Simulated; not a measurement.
# Single-point calculation of NiI₂

The run: single-point calculation of NiI₂ (R-3m, 3 atoms in the cell). Method and program: DFT PBE+U, scalar-relativistic, plane waves, PAW, Ueff = 6.2 eV on Ni d, spin-polarised.

The structure derives from an entry of the Crystallography Open Database. It belongs to a series of runs on one base structure; here: bands on a fine mesh, Fermi surface. Figures and captions count atoms from 1; the log counts them from 0 in places.

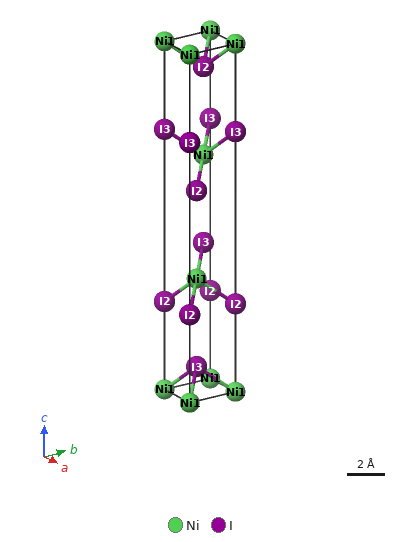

Fig. 1: The input geometry (ball-and-stick view of the cell 3 times as large as that of the calculation, set on its symmetry axes, seen slightly off an axis; atoms are numbered from 1 in the order of the input). An atom can appear more than once, as a periodic image. Near neighbours in the periodic cell (some may lie outside the picture): Ni has 6 I at 2.75 Å; I has 3 Ni at 2.75 Å.

Input
```yaml
crystal:
  lattice:
    - [1.9615404717, 1.1324959194, 6.4499928242]
    - [-1.9615404717, 1.1324959194, 6.4499928242]
    - [0.0, -2.2649918387, 6.4499928242]
  atoms:
    - { symbol: Ni, position: [0.0, 0.0, 0.0], spin: 1.68 }
    - { symbol: I, position: [0.2526662167, 0.2526662167, 0.2526662167] }
    - { symbol: I, position: [0.7473337833, 0.7473337833, 0.7473337833] }
basis:
  ecutwfc: 420
  ecutrho_ratio: 4
kpoints:
  mp_grid: { grid: [8, 8, 8] }
hamiltonian:
  xc: pbe
  hubbard: { sites: [{ species: Ni, l: d, u_eff: 6.2 }] }
scf:
  occupations: { method: gaussian, width: 0.05 }
  lower_state_search: "off"
output:
  forces: true
  stress: true
  eigenvalues: true
  populations: true
  hubbard: { sites: [{ species: Ni, l: d }] }
  eigenstates:
    nscf_kmesh: { grid: [18, 18, 18] }
    de_dk: true
    e_range: [-2.5, 3.681249918209]
  write_density: true
  write_potential: true
  elf: true
  volumetric_format: npy
magnetization:
  spin_polarized: true
checkpoint:
  read: start.run
  write: ck
  compress: false
  write_wavefunctions: false
  write_every: 100000
```

Command:
```bash
dft run input.yaml --threads 4 --pin off --max-ram 9216MiB --backend cpu --events-out ev --progress --plain --runs-dir out
```

Log
```
Warning: checkpoint.read: spin seed differs: saved 34d65e9a2540…, current b3732a1d04bb…; the loaded state replaces the seed-built initial guess (but the starting_ns of a DFT+U solve that opens without the state's occupation matrices), so the run may converge into the producing seed's basin, or, where the symmetry group that follows from this deck's starting moments and starting_ns does not hold the saved magnetisation, lose that magnetisation at its first build. Where atoms have moved since the state was saved, this difference can also decide whether moments are moved with them. A self-consistent run of this deck without the state starts from its starting moments and, under a DFT+U term, its starting_ns
Warning: checkpoint.read: basis.fft_grid_basis: the saved state records [[1, 0, -1], [0, 1, -1], [0, 0, 1]]; without it this run's FFT boxes would lie on [[1, -1, 0], [0, 1, 0], [0, -1, 1]]; this run lays them on the saved basis, on which the saved density and orbitals are stored
Ni: projections on atomic orbitals take those of the free atom [Ne] 3s2 3p6 3d8 4s2, of charge +0.00 (hamiltonian.pseudopotentials.projection_atoms); the dataset's partial waves leave at most 1.6e-6 of an orbital's norm unspanned inside its sphere
I: projections on atomic orbitals take those of the free atom [Kr] 4d10 5s2 5p5, of charge +0.00 (hamiltonian.pseudopotentials.projection_atoms); the dataset's partial waves leave at most 9.4e-6 of an orbital's norm unspanned inside its sphere
Engine: dft, aarch64-unknown-linux-gnu
Pseudopotentials: kind: paw
Pseudopotential: Ni, paw, valence charge 18, recommended cutoff 420 eV (normal), Ni.paw
Pseudopotential: I, paw, valence charge 17, recommended cutoff 420 eV (normal), I.paw
Functional definition: PBE
  parameter kappa = 0.804
  parameter beta = 0.06672455060314922
  exchange = pbe_x(kappa = kappa, mu = beta*pi^2/3)
  correlation = pbe_c(beta = beta)
Crystal: 3 atoms, lattice volume = 85.969 Å³
Basis set: ecut = 420 eV, 1701 PW (Γ), FFT grids on a1−a3, a2−a3, a3, exchange–correlation on 54×54×96 points (8 copies of the dense FFT grid, shifted against one another)
Bands: 33, of which v1, the nominal top of the filled ones, is band 26 counted from 1 (25 counted from 0)
Symmetry: 12 space group operations
Space group: R-3m (ITA 166), of the structure as read, at distance tolerance 4.4e-5 Å
Magnetic group: BNS 166.97 (UNI 1327), of the structure as read, at distance tolerance 4.4e-5 Å
k-points: 65 of 512
Non-local potential: Ni, projectors of the file, l = 0: 3, l = 1: 2, l = 2: 3, l = 3: 1
Non-local potential: I, projectors of the file, l = 0: 2, l = 1: 2, l = 2: 2, l = 3: 2
PAW form: soft (Blöchl's): semilocal exchange-correlation on the pseudo side does not see the compensation charge
PAW one-centre angular grid: Ni, 590 points (default); XC on 64 Gauss nodes
PAW one-centre angular grid: I, 590 points (default); XC on 64 Gauss nodes
Initial density: read from a saved state, or passed on in memory by an earlier SCF of this step, an earlier step, the calling program or the single point that the run made first
Stability of the state it starts from, as read at its close in the collinear treatment: not read negative (Ritz values of 1 − χ₀K, real part plus size of imaginary part, from 0.88 to 1.2, by its mixing steps under the symmetry group of the SCF that read it); its run was given moments
Starting moments: Σ|m| = 1.68 μB on 1 of 3 sites; this step starts from the density that it was given
Initial wavefunctions: pseudopotential atomic-orbital guess
Functional: x = pbe(κ = 0.804, μ = 0.2195149727645171), c = pbe(β = 0.06672455060314922)
iter 1 solved again at ethr=4.87e-7 eV; its pass at ethr=3.10e-3 eV (dr2=2.53e-4 eV) is discarded
SCF iter   1: F=—  HF=-20864.305897 eV  |F-HF|=—  |Δ(HF+E_count)|=         —  Δρ=6.31e-7 (↑5.52e-7 ↓6.31e-7)  dr2=5.34e-10  dr2_m=3.95e-11  M=2.000 μB ∫|m|=2.047 μB  β_m=0.30  ethr=4.87e-7  ⟨swp⟩=3.0  Hψ=31018  notcnv=0
eigensolver tolerance schedule: the retry pair's looser diagonalisation over-reported the residual by 474485.64 of it (diagonalisation noise at an unbounded share of the residual, at the tolerance the schedule requests for it); recorded, not acted on — ethr = c·dr2/N_el stays at c = 1.0e-1
preconditioner: auto → Resta (q_TF=auto, 2.509 Å⁻¹)  ε∞=4.1  [insulator: Δε(μ)=1.181 eV  Ē_g=11.061 eV  σ=0.050 eV  W_gap=1.00  n_scr=28 (ndim 8)  ℏωp=19.6 eV  f_vac=0.078  D(μ)=0.00/eV (n_scr^D=0)  ε∞_Penn≈4.1]
spin=Collinear: Resta preconditioning applied to the charge; magnetization (m = ρ↑ − ρ↓) channel mixes plain (no charge-response kernel on spin).
SCF iter   2: F=—  HF=-20864.305897 eV  |F-HF|=—  |Δ(HF+E_count)|=   7.49e-7  Δρ=3.64e-7 (↑2.06e-7 ↓3.64e-7)  dr2=1.14e-10  dr2_m=2.39e-11  M=2.000 μB ∫|m|=2.047 μB  β_m=0.32  ethr=1.03e-12  ⟨swp⟩=4.0  Hψ=12410  notcnv=0
SCF iter   3: F=—  HF=-20864.305897 eV  |F-HF|=—  |Δ(HF+E_count)|=  5.82e-11  Δρ=3.34e-7 (↑1.11e-7 ↓3.34e-7)  dr2=8.39e-11  dr2_m=2.19e-11  M=2.000 μB ∫|m|=2.047 μB  β_m=0.66  ethr=1.00e-12  ⟨swp⟩=1.0  Hψ=4290  notcnv=0
SCF iter   4: F=—  HF=-20864.305897 eV  |F-HF|=—  |Δ(HF+E_count)|=  8.00e-11  Δρ=2.47e-7 (↑6.92e-8 ↓2.47e-7)  dr2=3.08e-11  dr2_m=1.13e-11  M=2.000 μB ∫|m|=2.047 μB  β_m=0.83  ethr=1.00e-12  ⟨swp⟩=1.0  Hψ=4290  notcnv=0
SCF iter   5: F=—  HF=-20864.305897 eV  |F-HF|=—  |Δ(HF+E_count)|=  9.46e-11  Δρ=1.98e-7 (↑5.60e-8 ↓1.98e-7)  dr2=6.01e-11  dr2_m=7.83e-12  M=2.000 μB ∫|m|=2.047 μB  β_m=0.91  ethr=1.00e-12  ⟨swp⟩=1.1  Hψ=4304  notcnv=0
SCF iter   6: F=—  HF=-20864.305897 eV  |F-HF|=—  |Δ(HF+E_count)|=  1.82e-11  Δρ=8.64e-8 (↑8.64e-8 ↓5.96e-8)  dr2=1.74e-11  dr2_m=1.14e-12  M=2.000 μB ∫|m|=2.047 μB  β_m=0.96  ethr=1.00e-12  ⟨swp⟩=1.0  Hψ=4291  notcnv=0
SCF iter   7: F=-20864.305897 eV  HF=-20864.305897 eV  |F-HF|=7.28e-12  |Δ(HF+E_count)|=  3.64e-12  Δρ=8.07e-8 (↑8.07e-8 ↓7.01e-8)  dr2=9.43e-12  dr2_m=2.43e-13  M=2.000 μB ∫|m|=2.047 μB  ethr=1.00e-12  ⟨swp⟩=6.1  Hψ=18671  notcnv=0
SCF 1 converged in 7 iterations: F = -20864.305897 eV  dr2 = 9.43e-12
  greatest PAW one-centre occupation: 1.002 electrons in one spin orbital (limit 2), on the Ni atom at site 0 (counted from 0), in its partial waves of l = 1
NSCF: frozen V_eff on 580 k-points
SCF converged after 7 iterations
Magnetization: 2.0000 μB (27.0000 up, 25.0000 down)
Absolute magnetization: 2.0466 μB (∫|ρ↑−ρ↓|, with the PAW one-centre terms)
Spin contamination: 0.0035 ħ² per cell (⟨S²⟩ above its minimum at these occupations)
Per-site moments (μB) at R_I (Å): [(1.5252959656033191, 1.1346838529131784), (0.14881445600712145, 1.1346838529131784), (0.14881445600712134, 1.1346838529131786)]
Free energy (F): -20864.305897 eV
Harris-Foulkes:  -20864.305897 eV  (|F-HF|=7.28e-12)
Internal energy: -20864.305897 eV  (E = F + TS)
E sigma→0 (E₀):  -20864.305897 eV
Fermi energy:    8.711882 eV
--- Per-component energies (eV) ---
  E_band       = -1180.549983
  E_kinetic    = 654.760751
  E_local      = -9138.260027  (includes V_loc(G=0)·N_el)
  E_nonlocal   = 460.302612
  E_hartree    = 4296.235753
  E_xc         = -338.486334
  E_vxc        = -363.273462  (∫ρ·V_xc dr)
  E_hubbard    = 1.272078  (on-site DFT+U / exact-exchange correction)
  E_vhub       = -23.737111  (the Hubbard potential's part of the band-sum identity)
  E_paw        = -11265.391446  (= ΣΔE_a)
  E_vpaw       = -1362.814554  (= ΣTr[D̂ρ^β])
  E_aug_tail   = 0.000504  (compensation charges beyond the density's cutoff)
  E_ewald      = -5534.739787
  E_smearing   = -0.000000  (= −TS)
  E_closure    = 0.000000  (closes the sum)
  Σ components = -20864.305897   (vs F -20864.305897, Δ=0.00e0)
--- Forces (eV/Å), atoms counted from 1 ---
  atom   1  Ni     0.00000000     0.00000000    -0.00000000
  atom   2  I      0.00000000     0.00000000     0.01877324
  atom   3  I      0.00000000    -0.00000000    -0.01877324
  max |Σ_I F_I| component: 3.29e-32 eV/Å
--- Stress (GPa, compression-positive) ---
        2.846563       0.000000       0.000000
        0.000000       2.846563      -0.000000
        0.000000      -0.000000       2.814012
  P = ⅓ Tr σ = 2.8357 GPa (28.357 kbar)
--- Band table (eV; the first three rows and the last of 130) ---
  k-point 0 ↑: bands = ["-96.6845", "-57.0801", "-57.0464", "-57.0464", "-36.3206", "-36.3206", "-36.3203", "-36.3203", "-36.3018", "-36.3018", "-36.2998", "-36.2998", "-36.2955", "-36.2947", "-5.1981", "-4.0730", "1.2007", "1.2007", "1.9647", "2.3692", "2.3692", "3.7769", "7.7821", "7.7821", "7.8827", "7.9162", "7.9162", "11.9494", "12.7444", "14.5197", "14.5197", "16.6615", "16.9090"]
  k-point 1 ↑: bands = ["-96.6845", "-57.0801", "-57.0465", "-57.0465", "-36.3205", "-36.3203", "-36.3203", "-36.3201", "-36.3017", "-36.3017", "-36.3000", "-36.2999", "-36.2953", "-36.2946", "-5.0773", "-4.0422", "1.2096", "1.2415", "2.0387", "2.3412", "2.3842", "3.8542", "6.8215", "7.2778", "7.4621", "7.8552", "7.9047", "12.5970", "13.3713", "14.2185", "14.9428", "16.0798", "17.1214"]
  k-point 2 ↑: bands = ["-96.6845", "-57.0801", "-57.0466", "-57.0465", "-36.3204", "-36.3203", "-36.3195", "-36.3194", "-36.3016", "-36.3016", "-36.3005", "-36.3001", "-36.2948", "-36.2943", "-4.7516", "-3.9702", "1.2275", "1.3546", "2.1824", "2.2743", "2.4293", "4.0615", "5.4095", "6.0507", "6.9200", "7.6346", "7.7296", "12.2707", "13.9495", "15.2316", "15.6726", "15.7674", "16.4443"]
  k-point 64 ↓: bands = ["-94.7814", "-55.2056", "-55.1965", "-55.1965", "-36.2870", "-36.2870", "-36.2870", "-36.2870", "-36.2698", "-36.2698", "-36.2691", "-36.2691", "-36.2629", "-36.2626", "-4.8090", "-4.2620", "2.8709", "3.2056", "3.2056", "5.1644", "5.9965", "6.7649", "6.7649", "7.7655", "7.7655", "10.0100", "10.0100", "13.1582", "13.3730", "14.9190", "14.9190", "16.8461", "17.0787"]
Occupation matrices written to [file]
--- Löwdin populations: 3 sites ---
  site symbol       q [e]    m [muB]
     0     Ni     17.1633     1.4780
     1      I     17.3059     0.2628
     2      I     17.3059     0.2628
  spilling = 0.004325 (of n_electrons = 52.000000)
--- Occupation matrices: 1 shell (run DFT+U table (all-electron-ortho-atomic); ε = 2.32e-5) ---
  Ni0 d_3D: site group D3d (-3m)
  Ni0 d_3D up     Tr n = 4.9863  λ = 0.997 0.997 0.997 0.998 0.998  [2× x2-y2 0.44 (T2g 0.94) Eg(1.00) | z2 1.00 (T2g 1.00) A1g(1.00) | 2× xz 0.44 (Eg 0.94) Eg(1.00)]
  Ni0 d_3D dn     Tr n = 3.4915  λ = 0.254 0.254 0.994 0.994 0.994  [2× xz 0.34 (Eg 1.00) Eg(1.00) | 2× x2-y2 0.34 (T2g 1.00) Eg(1.00) | z2 1.00 (T2g 1.00) A1g(1.00)]
  Tr n, λ and their labels are of the run-group-symmetrised matrices; stabiliser: 12 of 24 elements of G0×{1,Θ} (closed), max defect 3.6e-15 at τ = 4.9e-6
--- Fermi surface from the table of eigenstates not read: on its mesh, or on one of the eight of every second point, the electrons fill whole bands (an insulator's do; a metal wants a denser output.eigenstates.nscf_kmesh) ---
```

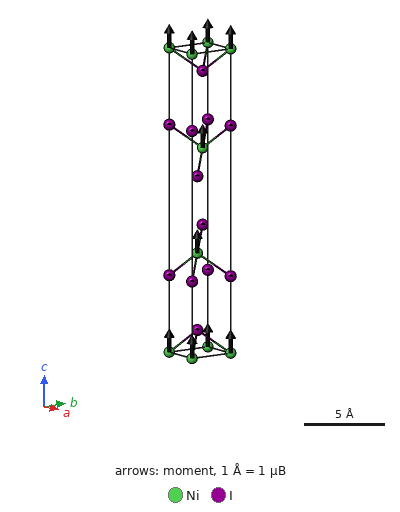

Fig. 2: Magnetic moments of the sites as black arrows (ball-and-stick view of the cell 3 times as large as that of the calculation, set on its symmetry axes, seen slightly off an axis); small moments hardly show. The run is collinear, so the axis drawn is arbitrary. Site moments: Ni1 (1.53 μB); I2, I3 (0.15 μB). They are counted near the atoms and needn't add up to the moment of the cell. Atoms are counted from 1 in the order of the input.

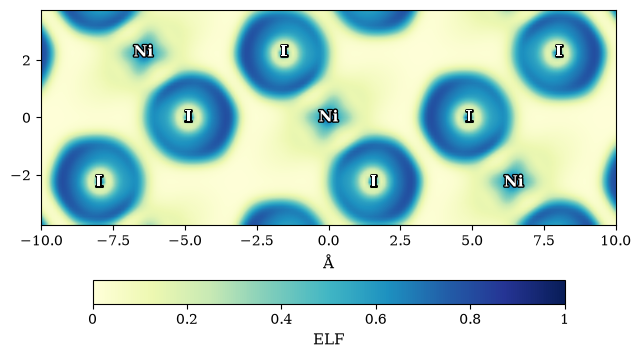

Fig. 3: Electron localisation function on the (110) plane of the conventional cell. Atoms in the plane: Ni and I. Ni–I (2.75 Å): the ELF is about 0.65 at the midpoint. The strong features right at Ni lie inside the PAW spheres (semicore, d or f shells) and say nothing about bonding. In a PAW calculation such maps are meaningful between the atoms, not at the nuclei.

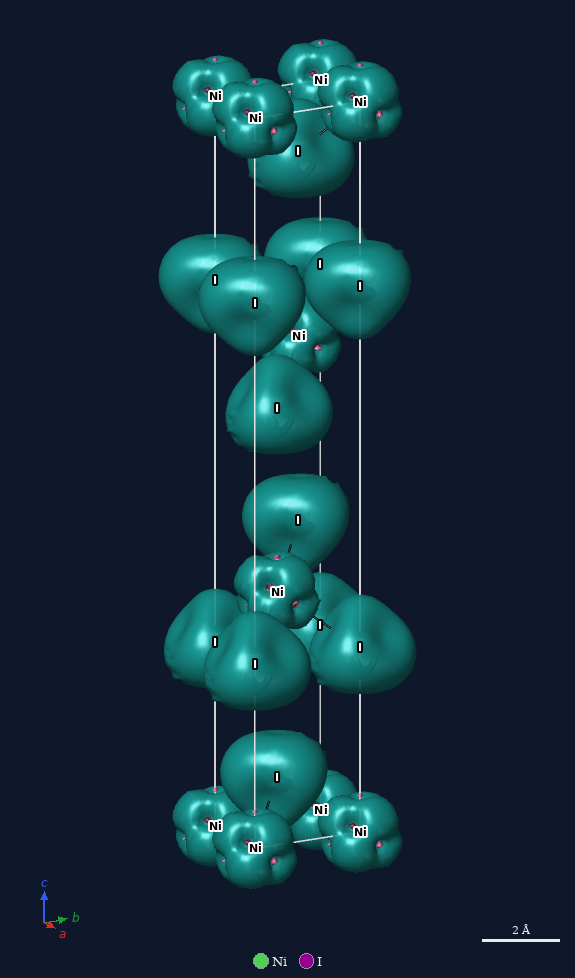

Fig. 4: Isosurfaces of the magnetisation density (up minus down) at +0.01 (teal) and −0.01 e/Å³ (pink), seen slightly off an axis. Sticks mark near contacts. The outline is the cell set on symmetry axes. The cell of the calculation (3 atoms) carries 2.0 μB net.

Results in brief

| quantity | value |
| --- | --- |
| outcome | converged |
| space group (tolerance 0.01 Å) | R-3m (166) |
| electrons treated | 52 |
| free energy | −20864.3059 eV |
| Fermi energy | 8.712 eV |
| gap on the k-point mesh | 1.18 eV |
| net moment of the cell | 2.00 μB |
| integrated absolute moment | 2.05 μB |
| pressure | 2.84 GPa |
| largest force (length of the vector) | 0.019 eV/Å |
| hardware | 4 threads of Arm Neoverse V2, 24 GiB of memory available, shared host |
| wall time | 32 s (CPU time 2.1 min) |
| peak memory | 2.1 GiB |

Warnings of the run: the state was not tested for a lower one.
